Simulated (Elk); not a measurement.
# A spectrum of BaO on a coarse and a fine mesh

BaO (space group Fm3̄m, No. 225), a = 5.500 Å. Two runs with PBE in Elk differ in the mesh of k-points alone. The plot shows ε₂, with Lorentzian lines of 0.30 eV full width.

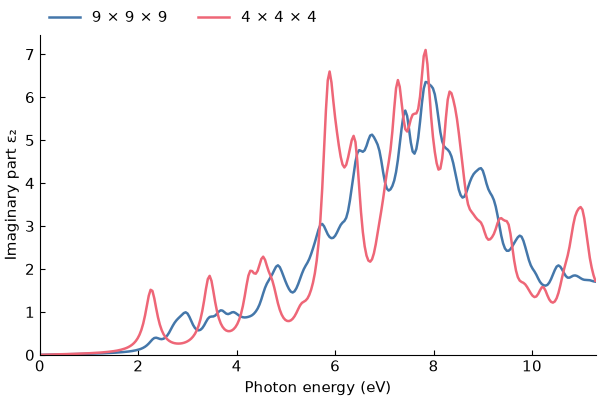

The two curves differ by up to 54 % of the tallest peak. The coarse mesh has peaks at 2.3, 3.4, 4.5 and 5.9 eV where the fine one gives less than two thirds of the height. With few points each transition shows as a line of its own, so such peaks belong largely to the sampling, not to the crystal. The finer curve still shows ripples too, so it isn't settled either. The dielectric constant ε∞ is less sensitive: 4.43 on the coarse mesh and 4.29 on the fine one.

Values given without a source come from calculations.

Wall times in the study that this comes from, which may hold more runs than are used here (Elk, PBE, LAPW, BaO, 2 atoms), all on 4 threads of Arm Neoverse V2, shared host:

| run | k-mesh | wall time |
| --- | --- | --- |
| SCF | 9×9×9 | 9 s |
| independent-particle spectrum | 9×9×9 | 1.1 s |
| SCF | 4×4×4 | 5.2 s |
| independent-particle spectrum | 4×4×4 | 0.43 s |

Each time is that of one step. Some steps read the files of earlier runs, which need not all be listed here.
